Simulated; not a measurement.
# SiN₂H₆: one molecule under many settings, part 2 of 2

Gaussian basis; the settings change from run to run. The steps go on from the part before.

### Step 8. revPBE/def2-mTZVP

This run has coordinates scaled by 1.25, a grid of angular degree 23, a point charge of 0.50 e beside it, D4 dispersion.

Input file in.yaml:

```yaml
crystal:
  periodic: [false, false, false]
  atoms:
    - {symbol: N, position_ang: [-0.698498, 1.156299, -1.503898]}
    - {symbol: N, position_ang: [-0.356820, 0.885256, 0.199613]}
    - {symbol: Si, position_ang: [0.510557, -0.920805, 0.959356]}
    - {symbol: H, position_ang: [0.334907, 0.951639, -2.209343]}
    - {symbol: H, position_ang: [-1.613183, 0.371954, -1.894439]}
    - {symbol: H, position_ang: [-0.471902, 1.936572, 0.877225]}
    - {symbol: H, position_ang: [2.161501, -1.300048, 0.174521]}
    - {symbol: H, position_ang: [-0.587229, -2.384184, 0.605685]}
    - {symbol: H, position_ang: [0.720666, -0.696683, 2.791292]}
basis:
  gaussian: {orbitals: def2-mTZVP, final_grid: {core_spheres: 8, valence_spheres: 7, degree: 23}, point_charges: [{charge: 0.50, position_ang: [6.583, 0.725, -0.461]}]}
hamiltonian: {xc: {name: revPBE}, dispersion: d4}
output: {forces: true}
```

Started as:

```console
$ dft run in.yaml --threads 2 --pin off --events-out ev --progress --plain --max-ram 32768MiB --backend cpu
```

Output:

```text
Functional definition: revPBE
  name "revPBE"
  cite "Zhang & Yang, Phys. Rev. Lett. 80, 890 (1998) doi:10.1103/PhysRevLett.80.890"
  cite "Perdew, Burke & Ernzerhof, Phys. Rev. Lett. 77, 3865 (1996) doi:10.1103/PhysRevLett.77.3865"
  parameter kappa = 1.245
  parameter beta = 0.06672455060314922
  exchange = pbe_x(kappa = kappa, mu = beta*pi^2/3)
  correlation = pbe_c(beta = beta)
754 factors; their error is unknown
mean field evaluation 1: about -10937.8874 eV, gradient 6.1e1 eV
mean field evaluation 2: about -10780.3000 eV, gradient 1.9e2 eV
mean field evaluation 4: about -10943.8203 eV, gradient 3.4e1 eV
mean field evaluation 8: about -10946.5346 eV, gradient 1.6e-1 eV
mean field evaluation 16: about -10946.5198 eV, gradient 1.4e-3 eV
mean field -10946.51976332 eV, -402.2771814844 hartree, gradient 3.1e-5 eV, S^2 0.000000; 0 other end points of the search recorded, 0 dependent functions left out
the calculation of the forces begins
reference -10946.51981993 eV, -402.2771835647 hartree; 17, 17 occupied and 61, 61 virtual orbitals, 754 factors
Total energy: -10947.00150079 eV, -402.2948850099 hartree
Atom 0 at    -0.698498     1.156299    -1.503898 Å, force     0.754466    -1.844706    -0.033169 eV/Å
Atom 1 at    -0.356820     0.885256     0.199613 Å, force    -0.007545     0.092840     0.041969 eV/Å
Atom 2 at     0.510557    -0.920805     0.959356 Å, force    -0.469766     1.034354    -0.327507 eV/Å
Atom 3 at     0.334907     0.951639    -2.209343 Å, force    -3.519811     0.001196     2.720135 eV/Å
Atom 4 at    -1.613183     0.371954    -1.894439 Å, force     3.634941     2.085775     1.709420 eV/Å
Atom 5 at    -0.471902     1.936572     0.877225 Å, force     0.617634    -3.841145    -2.979839 eV/Å
Atom 6 at     2.161501    -1.300048     0.174521 Å, force    -2.270639     0.541643     1.074350 eV/Å
Atom 7 at    -0.587229    -2.384184     0.605685 Å, force     1.584232     2.215775     0.468407 eV/Å
Atom 8 at     0.720666    -0.696683     2.791292 Å, force    -0.313028    -0.283455    -2.676978 eV/Å
Dipole moment:    -0.048956    -0.140260    -0.039053 e Å
```

Wall time 0.91 s (2 threads, shared host).

Largest force 4.901 eV/Å, dipole 0.74 D.

### Step 9. LC-wPBE/cc-pVDZ

Set apart from the defaults: a grid of angular degree 11.

Input file in.yaml:

```yaml
crystal:
  periodic: [false, false, false]
  atoms:
    - {symbol: N, position_ang: [-0.558798, 0.925039, -1.203119]}
    - {symbol: N, position_ang: [-0.285456, 0.708205, 0.159691]}
    - {symbol: Si, position_ang: [0.408446, -0.736644, 0.767485]}
    - {symbol: H, position_ang: [0.267926, 0.761311, -1.767474]}
    - {symbol: H, position_ang: [-1.290546, 0.297563, -1.515551]}
    - {symbol: H, position_ang: [-0.377522, 1.549257, 0.701780]}
    - {symbol: H, position_ang: [1.729201, -1.040038, 0.139617]}
    - {symbol: H, position_ang: [-0.469783, -1.907347, 0.484548]}
    - {symbol: H, position_ang: [0.576533, -0.557346, 2.233034]}
basis:
  gaussian: {orbitals: cc-pVDZ, final_grid: {core_spheres: 5, valence_spheres: 4, degree: 11}}
hamiltonian: {xc: {name: LC-wPBE}}
```

Same command.

Output:

```text
Functional definition: LC-wPBE
  name "LC-wPBE"
  cite "Vydrov & Scuseria, J. Chem. Phys. 125, 234109 (2006) doi:10.1063/1.2409292"
  cite "Heyd & Scuseria, J. Chem. Phys. 120, 7274 (2004) doi:10.1063/1.1668634"
  cite "Ernzerhof & Perdew, J. Chem. Phys. 109, 3313 (1998) doi:10.1063/1.476928"
  cite "Perdew, Burke & Ernzerhof, Phys. Rev. Lett. 77, 3865 (1996) doi:10.1103/PhysRevLett.77.3865"
  parent pbe
  parameter omega = 0.4/bohr
  exchange = pbe_x_sr(omega) + exact_x_lr(omega)
  correlation = pbe_c
982 factors; their error is unknown
323 factors; integrals over basis functions are off by at most 2.2e-5 eV
mean field evaluation 1: about -10947.4599 eV, gradient 3.6e1 eV
mean field evaluation 2: about -10948.4162 eV, gradient 3.0e1 eV
mean field evaluation 4: about -10950.2477 eV, gradient 9.5e-1 eV
mean field evaluation 8: about -10950.2083 eV, gradient 5.8e-2 eV
mean field -10950.20834707 eV, -402.4127344372 hartree, gradient 3.2e-5 eV, S^2 0.000000; 0 other end points of the search recorded, 0 dependent functions left out
reference -10950.20834708 eV, -402.4127344373 hartree; 17, 17 occupied and 59, 59 virtual orbitals, 982 factors
Total energy: -10950.20834708 eV, -402.4127344373 hartree
```

Run time: 0.81 s. Hardware: 2 threads, shared host.

### Step 10. SVWN5/def2-SVP

Set apart from the defaults: the search for lower states set to light.

Changes to in.yaml since step 9:

```diff
@@ -13,3 +13,4 @@
 basis:
-  gaussian: {orbitals: cc-pVDZ, final_grid: {core_spheres: 5, valence_spheres: 4, degree: 11}}
-hamiltonian: {xc: {name: LC-wPBE}}
+  gaussian: {orbitals: def2-SVP}
+hamiltonian: {xc: {name: SVWN5}}
+scf: {lower_state_search: light}
```

Launched as before.

Output:

```text
Functional definition: SVWN5
  name "SVWN5"
  cite "Dirac, Proc. Camb. Phil. Soc. 26, 376 (1930) doi:10.1017/S0305004100016108"
  cite "Slater, Phys. Rev. 81, 385 (1951) doi:10.1103/PhysRev.81.385"
  cite "Vosko, Wilk & Nusair, Can. J. Phys. 58, 1200 (1980) doi:10.1139/p80-159"
  exchange = slater_x
  correlation = vwn5_c
888 factors; their error is unknown
mean field evaluation 1: about -10884.9175 eV, gradient 6.0e1 eV
mean field evaluation 2: about -10853.9575 eV, gradient 1.3e2 eV
mean field evaluation 4: about -10892.6835 eV, gradient 5.0e0 eV
mean field evaluation 8: about -10892.6805 eV, gradient 3.0e-1 eV
mean field -10892.68063928 eV, -400.2986301694 hartree, gradient 7.4e-5 eV, S^2 0.000000; 0 other end points of the search recorded, 0 dependent functions left out
reference -10892.68067235 eV, -400.2986313846 hartree; 17, 17 occupied and 59, 59 virtual orbitals, 888 factors
Total energy: -10892.68067235 eV, -400.2986313846 hartree
```

Wall time 0.81 s (2 threads, shared host).

### Step 11. All runs side by side

```csv
level,charge,multiplicity,geometry,functions,energy (eV),time
BHLYP/def2-SVPD,0,1,relaxed,112,-10948.273,1.6 s
HSE06/6-31G,0,1,shaken,43,-10940.528,3 s
CCSD/def2-mTZVP,0,3,relaxed,78,-10927.251,65 s
wB97X/def2-SVP,0,1,relaxed,76,-10948.793,3.6 s
PBE-QIDH/def2-SVP,0,1,"shaken, point charge",76,-10938.718,3.5 s
r2SCAN/def2-TZVPP,0,1,shaken,188,-10947.896,4.5 s
revPBE/def2-mTZVP,0,1,"scaled, point charge",78,-10947.002,0.91 s
LC-wPBE/cc-pVDZ,0,1,relaxed,76,-10950.208,0.81 s
SVWN5/def2-SVP,0,1,relaxed,76,-10892.681,0.81 s
```

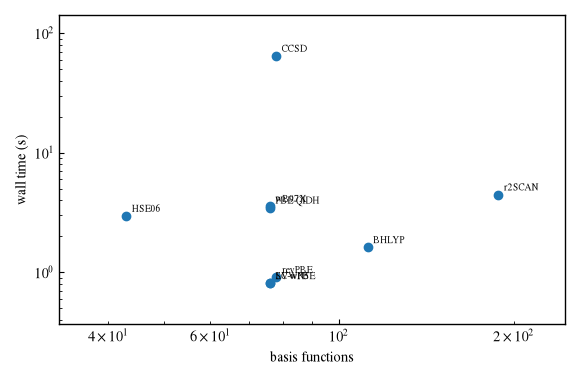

Wall time against the number of basis functions (shared host).

### Step 12. Outcome

What follows sums up all 2 parts.

| quantity | value |
| --- | --- |
| runs | 9 |
| quickest | LC-wPBE/cc-pVDZ, 0.81 s |
| slowest | CCSD/def2-mTZVP, 65 s |
| spread of total energies, same state and geometry | 57.5 eV |

CCSD/def2-mTZVP took 80 times as long as LC-wPBE/cc-pVDZ. The jobs differ in tasks and options as well as level. Total energies at one charge and spin differ by 58 eV between levels, so only differences within one level mean anything. At the PBE0-D4/def2-TZVP geometry and in the same state, runs without warnings or point charges leave forces up to 0.53 eV/Å (wB97X/def2-SVP), against 15.7 eV/Å where the atoms were moved.
